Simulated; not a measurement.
**Debugging a many-body input for FeS2 (Marcasite)**

Aim: the G0W0 gap of FeS2 (Marcasite). The first input has a fault.

Method: G0W0 on PBE, plane waves, PAW.

The database entry behind the starting cell differs from later determinations by our own check (an axis about 0.6 % short against later determinations), so it need not match the best structure at ambient conditions.

In doubt: one-shot GW on d or f shells is unsure, so the values of those runs are not to be relied on.

## (1) The starting structure

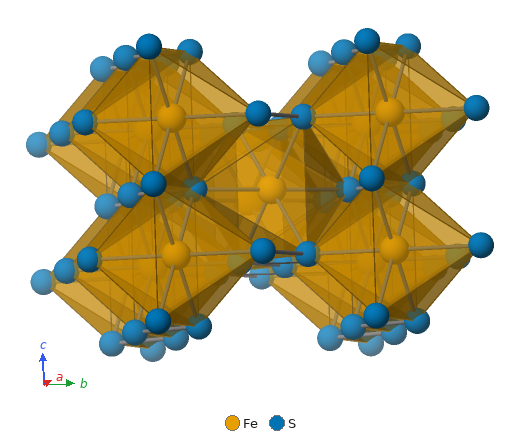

Start, viewed slightly off an axis; iron orange, sulfur blue. 2×1×1 cells are drawn. Some periodic images of atoms are drawn too.

The cell and positions come from the Crystallography Open Database and are kept as given unless a step says otherwise. The default PAW set here is soft_2. Its files were made with PBE.

## (2) First try

input.yaml reads:

```yaml
crystal:
  lattice:
    - [4.44, 0.0, 0.0]
    - [0.0, 5.39, 0.0]
    - [0.0, 0.0, 3.37]
  atoms:
    - { symbol: Fe, position: [0.0, 0.0, 0.0] }
    - { symbol: Fe, position: [0.5, 0.5, 0.5] }
    - { symbol: S, position: [0.203, 0.375, 0.0] }
    - { symbol: S, position: [0.297, 0.875, 0.5] }
    - { symbol: S, position: [0.797, 0.625, 0.0] }
    - { symbol: S, position: [0.703, 0.125, 0.5] }
kpoints:
  mp_grid: { grid: [4, 2, 4] }
hamiltonian:
  xc: pbe
scf:
  occupations: { method: fixed }
  max_iter: 3
gw:
  n_empty_bands: 85
  ecut_chi: 60
  qp_bands: [v2, c2]
  qp_kpoints: band_edges
  screening: { model: contour_deformation }
```

The run is started by

```bash
dft run input.yaml --threads 3 --pin off --max-ram 92160MiB --backend cuda --events-out ev --progress --plain --runs-dir out --devices 1 --max-vram 13GiB  # rebuilt from the run's record
```

Numbers of over 12 decimals in the logs are rounded to 6 here.

Log:

```text
GPUs: using 1 of 1 available (devices: 1).
Engine: dft, x86_64-unknown-linux-gnu
Pseudopotentials: kind: paw
Pseudopotential: Fe, paw, valence charge 16, recommended cutoff 420 eV (normal), Fe.paw
Pseudopotential: S, paw, valence charge 6, recommended cutoff 420 eV (normal), S.paw
Functional definition: PBE
  parameter kappa = 0.804
  parameter beta = 0.066725
  exchange = pbe_x(kappa = kappa, mu = beta*pi^2/3)
  correlation = pbe_c(beta = beta)
device memory: the entry about to start is reckoned to put 1.3 GiB on a device that reports 49.1 GiB free (of which the cap on the GPU budget leaves the run 13.0 GiB)
GPU FFT provider: cuFFT
GPU libraries: cuBLAS 13.8.2, cuFFT 12.4.0, cuSOLVER 12.3.4
Crystal: 6 atoms, lattice volume = 80.649 Å³
Basis set: ecut = 420 eV, 1587 PW (Γ)
Bands: 34, of which v1, the nominal top of the filled ones, is band 28 counted from 1 (27 counted from 0)
Symmetry: 8 space group operations
Space group: Pnnm (ITA 58), of the structure as read, at distance tolerance 4.3e-5 Å
k-points: 18 of 32
Non-local potential: Fe, projectors of the file, l = 0: 3, l = 1: 2, l = 2: 3, l = 3: 1
Non-local potential: S, projectors of the file, l = 0: 2, l = 1: 2, l = 2: 2
PAW form: soft (Blöchl's): semilocal exchange-correlation on the pseudo side does not see the compensation charge
PAW one-centre angular grid: Fe, 590 points (default); XC on 64 Gauss nodes
PAW one-centre angular grid: S, 110 points (default); XC on 64 Gauss nodes
Initial density: superposition of atomic densities (neutral atoms: chi_scale 0, normalization atom), corrected by the library's trained network
Initial wavefunctions: pseudopotential atomic-orbital guess
GPU buffer pool allocated for 28800 grid points (all kernels)
GPU transforms: local potential and band sums: pruned to the plane-wave sphere, on 30×40×24
Functional: x = pbe(κ = 0.804, μ = 0.219515), c = pbe(β = 0.066725)
SCF iter   1: F=—  HF=-12572.401615 eV  |F-HF|=—  |Δ(HF+E_count)|=         —  Δρ=6.71e-3  dr2=1.05e-2  ethr=1.77e-3  ⟨swp⟩=7.7  Hψ=5886  notcnv=0
preconditioner: auto → Resta (q_TF=auto, 2.567 Å⁻¹)  ε∞=13.2  [insulator: Δε(μ)=0.919 eV  Ē_g=7.495 eV  n_scr=20 (ndim 8)  ℏωp=26.2 eV  f_vac=0.000  ε∞_Penn≈13.2]
SCF iter   2: F=—  HF=-12572.397338 eV  |F-HF|=—  |Δ(HF+E_count)|=   4.28e-3  Δρ=3.48e-3  dr2=3.38e-3  ethr=1.87e-5  ⟨swp⟩=4.0  Hψ=3330  notcnv=0
SCF iter   3: F=—  HF=-12572.399001 eV  |F-HF|=—  |Δ(HF+E_count)|=   1.66e-3  Δρ=4.94e-3  dr2=1.78e-2  ethr=6.04e-6  ⟨swp⟩=4.2  Hψ=3647  notcnv=0  recentre
Error: did not converge after 3 iterations: dr2 = 1.78e-2 (threshold 1.00e-7), under the density mixer `msr1`, which `scf.mixing.algorithm: auto` chose by the deck's other keys (type `scf.mixing.algorithm: msr1` to keep it); at k-index 5, counted from 0 in this SCF's own list of k-points, the highest band that the last eigensolve's fill by count filled, 12.284651 eV, and the lowest that it left empty, 13.535020 eV, l [...]
```

It took 4 s on 1 × NVIDIA H100 80GB HBM3 (shared by 6 runs) with 3 threads of AMD EPYC 7R13 (Zen 3), shared host; peak memory 0.91 GiB.

**Diagnosis.**

The run stopped without converging, so none of its numbers is a property of the system.

The program's message: “Error: did not converge after 3 iterations: dr2 = 1.78e-2 (threshold 1.00e-7), under the density mixer `msr1`, which `scf.mixing.algorithm: auto` chose by the deck's other keys (type `scf.mixing.algor …”

The fault: too few SCF iterations. The ground state must converge before anything is built on it.

## (3) A better input

G0W0 replaces the xc potential by the self-energy, built once from these orbitals. Only a window of levels is corrected, while the sums run over the empty bands that the input names.

Edit input.yaml of step 2 so:

```diff
@@ -18,6 +18,5 @@
   occupations: { method: fixed }
-  max_iter: 3
 gw:
-  n_empty_bands: 85
-  ecut_chi: 60
+  n_empty_bands: 296
+  ecut_chi: 138
   qp_bands: [v2, c2]
```

Log:

```text
GPUs: using 1 of 1 available (devices: 1).
[...]
GPU FFT provider: cuFFT
GPU libraries: cuBLAS 13.8.2, cuFFT 12.4.0, cuSOLVER 12.3.4
Crystal: 6 atoms, lattice volume = 80.649 Å³
Basis set: ecut = 420 eV, 1587 PW (Γ)
Bands: 34, of which v1, the nominal top of the filled ones, is band 28 counted from 1 (27 counted from 0)
[... 1 set-up line as in the run before ...]
[...]
k-points: 18 of 32
[...]
GPU buffer pool allocated for 28800 grid points (all kernels)
[...]
SCF iter   1: F=—  HF=-12572.401510 eV  |F-HF|=—  |Δ(HF+E_count)|=         —  Δρ=6.71e-3  dr2=1.07e-2  ethr=1.77e-3  ⟨swp⟩=4.8  Hψ=2165  notcnv=0  defer=62
[...]
SCF iter   8: F=-12572.397168 eV  HF=-12572.397168 eV  |F-HF|=2.88e-8  |Δ(HF+E_count)|=   4.40e-9  Δρ=6.63e-6  dr2=3.24e-8  ethr=1.79e-10  ⟨swp⟩=7.7  Hψ=1979  notcnv=0
SCF 1 converged in 8 iterations: F = -12572.397168 eV  dr2 = 3.24e-8
[...]
0    27     11.9314   -33.6438     5.0388   -29.2794  0.6386    12.5908    12.6057  root
     0    28     12.1925   -30.7618     2.9561   -28.4464  0.6621    12.8242    12.8332  root
     0    29     13.8608   -11.8365    -3.7831   -15.7125  0.7524    13.9537    13.9536  root
     0    30     14.1299   -25.5234    -3.8774   -30.2421  0.6708    14.9915    14.9712  root
     1    27     12.5242   -33.4089     5.1194   -28.8722  0.6565    13.0982    13.1069  root
     1    28     12.6448   -33.3677     5.4696   -28.4285  0.6603    13.1678    13.1752  root
     1    29     14.2901   -23.9284    -4.3881   -29.0975  0.6733    15.0903    15.0711  root
     1    30     14.3131   -20.0613    -2.9186   -23.5018  0.7041    14.8409    14.8349  root
[...]
17    27     12.3455   -36.2053     6.6972   -30.1666  0.6342    12.9891    13.0039  root
    17    28     12.3455   -36.2053     6.6972   -30.1666  0.6342    12.9891    13.0039  root
    17    29     14.2780   -15.4050    -3.6805   -19.4227  0.7269    14.6176    14.6152  root
    17    30     14.2780   -15.4050    -3.6805   -19.4227  0.7269    14.6176    14.6152  root
[key lines of the parts left out:]
SCF converged after 8 iterations
Free energy (F): -12572.397168 eV
Fermi energy:    12.675366 eV
```

Run time: 25 s. Hardware: 1 × NVIDIA H100 80GB HBM3 (shared by 6 runs) with 3 threads; peak memory 1.5 GiB; 50 s of CPU time.

Numbers from this step:

```yaml
bands_summed: 324
rpa_eps_infinity_on_this_mesh_eigenvalues: 18.15, 20.25, 20.78
plane_waves_in_the_screening_matrix: 297
q_points_in_the_mesh: 32
g0w0_gap_on_the_mesh: 0.7490 eV
k_of_the_valence_top: 0.25, 0, 0.25
k_of_the_conduction_bottom: 0, 0, 0
starting_gap_on_the_mesh: 0.8994 eV
z_at_the_valence_top: 0.6638
z_at_the_conduction_bottom: 0.7524
least_direct_g0w0_gap_on_the_computed_points: 1.120 eV
```

The gap on the mesh goes from 0.90 eV to 0.75 eV, a correction of −0.15 eV, though a band edge has moved to another state.

## (4) Results

```yaml
first_try: not converged after 4 s
better_run: G0W0 gap on the mesh 0.75 eV (4×2×4 mesh, 296 empty bands, screening to 138 eV)
```

The second run differs in: empty bands, screening cutoff (eV) and iteration cap. Bands and cutoff are finite, so the gap is not at the basis limit. The miss can reach some tenths of an eV and take either sign; the mesh is an error of its own. The 4×2×4 mesh is coarse for this cell (its supercell is 11 Å along the shortest edge). The RPA ε∞ on it, from the PBE start, is 18.15, 20.25 and 20.78; such meshes misread the long-range screening, most where the gap is narrow. The runs have no spin polarisation. For a closed low-spin shell that is the natural state; where a d or f shell is open it is a constraint, and the gap is then not the crystal's own. With d states at the gap, one-shot GW leans hard on its start.

[Paths, hosts, dates, memory and timing lines, banners, echoed tables and standing remarks are left out of the program output.]

[Logs are printed without paths, hosts, clocks, repeated set-up lines and the standing remarks that a program may print on its own settings, such as how far it seeks lower states.]

[Runs of the session that timed out or met a known fault of the program may be left out.]

[Cells called generated may have been cut or substituted from an entry of the Crystallography Open Database or the Materials Project.]

[Hosts, paths, dates, database ids (printed as entryN), source tags and the programs' standing remarks are cut or masked in the printed files.]
